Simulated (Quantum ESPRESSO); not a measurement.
# Band structure of HfO₂

HfO₂ in the cubic space group Fm3̄m, a = 5.115 Å. The bands below were computed with PBE and spin–orbit coupling in Quantum ESPRESSO (a plane-wave cutoff of 980 eV). Dots are the computed points. Zero is the top of the valence band.

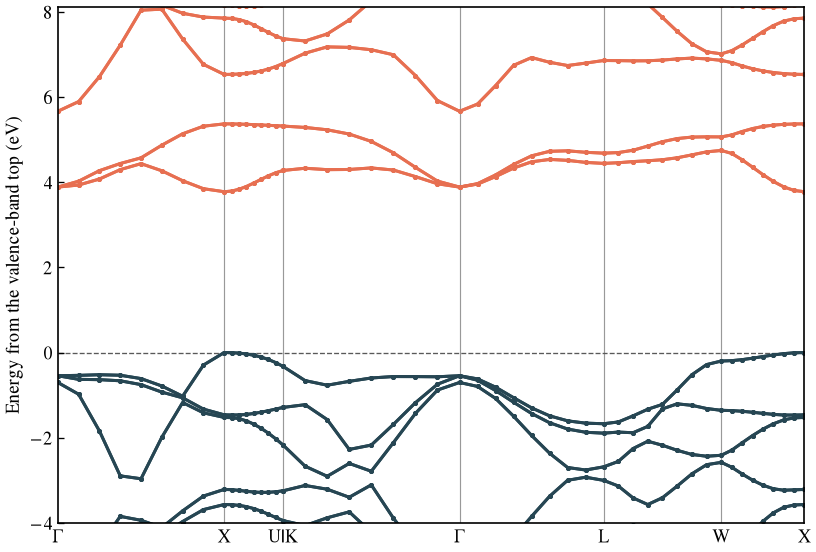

Both band edges lie at X on this path. The gap is 3.78 eV and direct on this path, to within 0.01 eV. PBE as a rule gives too small a gap, so the measured one is probably larger.

Wall times in the study that this comes from, which may hold more runs than are used here (Quantum ESPRESSO's pw.x, PBE, spin-orbit, HfO2, 3 atoms, cutoff 72 Ry), all on 4 MPI ranks of Arm Neoverse V1, shared host:

| run | k-mesh | wall time |
| --- | --- | --- |
| SCF | 8×8×8 | 36 s |
| bands at fixed density | – | 16 s |

Each time is that of one step. Some steps read the files of earlier runs, which need not all be listed here.

[This study's Quantum ESPRESSO runs used version 7.5.]
